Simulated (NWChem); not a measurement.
**HF (SMILES F): B3LYP-D3(0)/jorge-TZP-DKH (ZORA)**

What is the energy change on altering one bond length of HF at B3LYP-D3(0)/jorge-TZP-DKH (ZORA)? 

Program for the calculation: NWChem 7.3.0.

4 further runs of the same task are left out: 4 set aside as unsound or not needed.

**Experimental background.**

NIST CCCBDB quotes, for the gas: dipole moment 1.82 D.

The runs below are set against these values where they give the same quantity.

### Step 1. The system as given

HF has 2 atoms, charge 0, and is taken as a singlet. As SMILES, `F`. The coordinates come from a PBE0-D4/def2-TZVP relaxation.

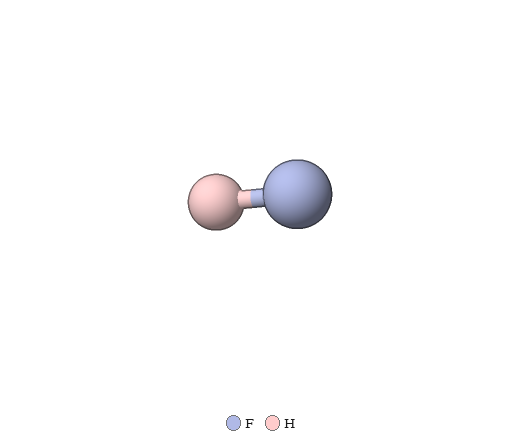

Viewed from a chosen angle; fluorine light blue, hydrogen pink.

### Step 2. A single-point energy at B3LYP-D3(0)/jorge-TZP-DKH (ZORA)

geom.nw reads:

```
start geom
memory 2200 mb
geometry units au noautoz
  F   -0.73699319   0.27325440  -0.37114221
  H    0.73699319  -0.27325440   0.37114221
end
basis "ao basis" spherical bse
  * library jorge-TZP-DKH
end
relativistic
  zora on
end
dft
  xc b3lyp
  mult 1
  disp vdw 3
  grid fine
  convergence energy 1e-08
  mulliken
end
task dft energy
```

Started as:

```bash
$ nwchem geom.nw > geom.out
```

Output:

```text
[...]
 Group name             C4v
[...]
          Wavefunction type:  closed shell.
          No. of atoms     :     2
          No. of electrons :    10
[...]
          Charge           :     0
          Spin multiplicity:     1
[...]
          AO basis - number of functions:    45
[...]
              XC Information
              --------------
                         B3LYP Method XC Potential
                     Hartree-Fock (Exact) Exchange  0.200
                        Slater Exchange Functional  0.800 local
                    Becke 1988 Exchange Functional  0.720 non-local
              Lee-Yang-Parr Correlation Functional  0.810
                  VWN I RPA Correlation Functional  0.190 local
[...]
 d= 0,ls=0.0,diis     1   -100.5833711944 -1.06D+02  9.85D-03  8.10D-01     0.7
[...]
 d= 0,ls=0.0,diis     7   -100.6181184348 -1.57D-09  9.28D-08  1.09D-10     1.6
[...]
         Total DFT energy =     -100.618118434800
      One electron energy =     -150.693322433931
           Coulomb energy =       55.745733088737
    Exchange-Corr. energy =      -10.847480870627
 Nuclear repulsion energy =        5.176952304056
    Dispersion correction =       -0.000000523036
[...]
      Total Density - Mulliken Population Analysis
     ---------------------------------------------
    Atom       Charge   Shell Charges
 -----------   ------   -------------------------------------------------------
    1 F    9     9.32   0.59  1.38  0.25  0.93  0.76  2.28  2.01  1.12  0.00  0.01  0.00
    2 H    1     0.68   0.25  0.29  0.01  0.07  0.04  0.01
[...]
```

Wall time 2.2 s (1 thread of Intel Xeon Platinum 8175M at 2.50GHz (Skylake/Cascade Lake), shared host); peak memory 0.15 GiB.

### Step 3. The distorted shape at the same level

fh.nw reads:

```
start fh
title "FH energy"
memory stack 880 mb heap 220 mb global 1100 mb

geometry units angstrom noautoz
F     -0.312000     0.115680    -0.157120
H      0.390000    -0.144600     0.196400
end

basis spherical bse
F library jorge-TZP-DKH
H library jorge-TZP-DKH
end

relativistic
zora on
end

dft
xc b3lyp
disp vdw 3
grid fine
convergence energy 1e-08
mulliken
end

task dft energy
```

Started as:

```bash
$ nwchem fh.nw > fh.out
```

Output:

```text
[...]
 Group name             C4v
[...]
          Wavefunction type:  closed shell.
          No. of atoms     :     2
          No. of electrons :    10
[...]
          Charge           :     0
          Spin multiplicity:     1
[...]
          AO basis - number of functions:    45
[...]
              XC Information
              --------------
                         B3LYP Method XC Potential
                     Hartree-Fock (Exact) Exchange  0.200
                        Slater Exchange Functional  0.800 local
                    Becke 1988 Exchange Functional  0.720 non-local
              Lee-Yang-Parr Correlation Functional  0.810
                  VWN I RPA Correlation Functional  0.190 local
[...]
 d= 0,ls=0.0,diis     1   -100.5755142375 -1.06D+02  8.43D-03  7.87D-01     0.7
[...]
 d= 0,ls=0.0,diis     7   -100.6054516830 -4.71D-10  6.63D-08  4.16D-11     1.6
[...]
         Total DFT energy =     -100.605451683010
      One electron energy =     -151.647646317297
           Coulomb energy =       56.190212434740
    Exchange-Corr. energy =      -10.900187226486
 Nuclear repulsion energy =        5.752169651145
    Dispersion correction =       -0.000000225113
[...]
      Total Density - Mulliken Population Analysis
     ---------------------------------------------
    Atom       Charge   Shell Charges
 -----------   ------   -------------------------------------------------------
    1 F    9     9.30   0.59  1.38  0.25  0.92  0.74  2.31  2.01  1.09  0.00  0.01  0.00
    2 H    1     0.70   0.30  0.25  0.01  0.09  0.05  0.02
[...]
```

Wall time 2.2 s (1 thread of Intel Xeon Platinum 8175M at 2.50GHz (Skylake/Cascade Lake), shared host); peak memory 0.15 GiB.

### Step 4. What came out

At B3LYP-D3(0)/jorge-TZP-DKH (ZORA):

```
                                                         quantity          value
                                        first shape: total energy  -100.61812 Eh
                                       first shape: dipole moment         1.85 D
                                         first shape: HOMO energy      -11.31 eV
                                         first shape: LUMO energy        0.61 eV
                                       first shape: HOMO–LUMO gap       11.92 eV
                                   first shape: dispersion energy    0.00 kJ/mol
                                    distorted shape: total energy  -100.60545 Eh
                                   distorted shape: dipole moment         1.71 D
                                     distorted shape: HOMO energy      -11.55 eV
                                     distorted shape: LUMO energy        1.18 eV
                                   distorted shape: HOMO–LUMO gap       12.74 eV
                               distorted shape: dispersion energy    0.00 kJ/mol
energy change with the F1–H2 bond shortened from 0.920 to 0.828 Å       0.345 eV
```

In words: With the F1–H2 bond shortened from 0.920 to 0.828 Å the energy rises by 0.34 eV (7.9 kcal/mol). The first shape isn't relaxed at this level, so the change isn't measured from a minimum. The measured dipole moment is 1.82 D (NIST CCCBDB); the computed value is 0.03 D (1.7 %) too high.
